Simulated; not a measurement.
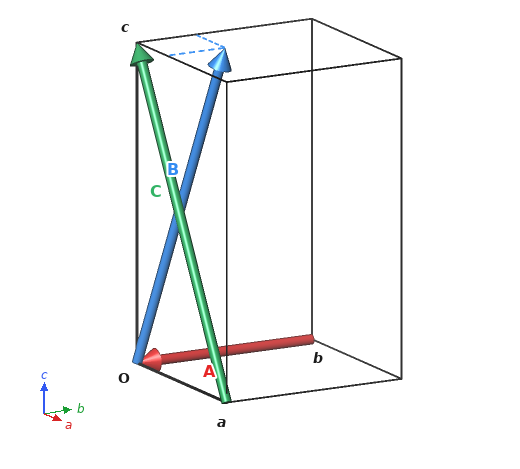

Each arrow starts at a corner of the unit cell and ends on its surface; where a tip isn't a corner, dashed lines run from it parallel to the axes. Crystal: I, the input geometry of an electronic-structure calculation (not necessarily at equilibrium). The drawing is computed from the coordinates (standard cell, symmetry found to 0.002 Å).

a = 4.384 Å, b = 4.731 Å, c = 7.820 Å, α = 90.00°, β = 90.00°, γ = 90.00°.

Which lattice directions are drawn?

Answer. Arrow A runs from (0, 1, 0) to (0, 0, 0), so [0 −1 0]; Arrow B runs from (0, 0, 0) to (1/3, 1/3, 1), so [1 1 3]; Arrow C runs from (1, 0, 0) to (0, 0, 1), so [−1 0 1].

How long is the vector ua + vb + wc in each case, and what angles do the directions make?

Answer. A 4.731 Å; B 24.330 Å; C 8.965 Å. A–B: 101.2°. A–C: 90.0°. B–C: 41.2°.

The r2SCAN single point behind this was stopped at its time limit after 55 s of wall time on one thread (processor not recorded). The program was a development build.
